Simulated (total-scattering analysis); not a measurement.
# Structure factor of glassy 29SiO₂–37Al₂O₃–33Nd₂O₃ (mol %)

2400 atoms of glassy 29SiO₂–37Al₂O₃–33Nd₂O₃ (mol %) at 300 K were simulated by classical molecular dynamics, Morse and Coulomb pair potential with partial charges (Pedone, Malavasi, Menziani, Cormack and Segre, J. Phys. Chem. B 110, 11780 (2006)). The density is 4.70 g/cm³. All curves are averages over 8.0 ps. How it was made: 2400 atoms placed at random at 4.47 g/cm³, melted at 3500 K for 8 ps, cooled at 200 K/ps. So fast a quench leaves no time for crystals.

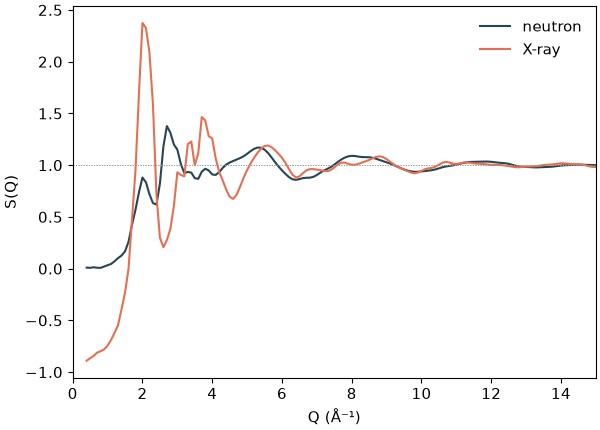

The X-ray curve is highest at Q = 2.04 Å⁻¹ (S ≈ 2.4), the neutron curve at 2.72 Å⁻¹ (S ≈ 1.4). The two differ because they weigh the pairs of atoms differently: Nd–Nd counts for 28 % with X-rays (at Q = 0, by the numbers of electrons) and 4 % with neutrons, O–O for 8 % and 40 %. The first clear peak of the X-ray curve, at 2.04 Å⁻¹, stands for a repeat length of 2π/Q = 3.08 Å. S(Q) may fall below zero in this (Faber–Ziman) form, because a smooth part from the difference between the atoms, ⟨f²⟩ − ⟨f⟩², is taken off first.

| pair (the largest shares) | share for X-rays at Q = 0 (%) | share for neutrons (%) |
| --- | --- | --- |
| O–O | 8.2 | 40.3 |
| Nd–O | 30.4 | 26.9 |
| Nd–Nd | 28.0 | 4.5 |
| Nd–Al | 13.6 | 4.4 |
| Al–O | 7.4 | 13.2 |
| Si–O | 3.1 | 6.3 |

The run (LAMMPS, dynamics of 19626 steps in all, Nd181Al203Si80O736, 2400 atoms) took 3 min on 1 thread of Arm Neoverse V2, shared host.
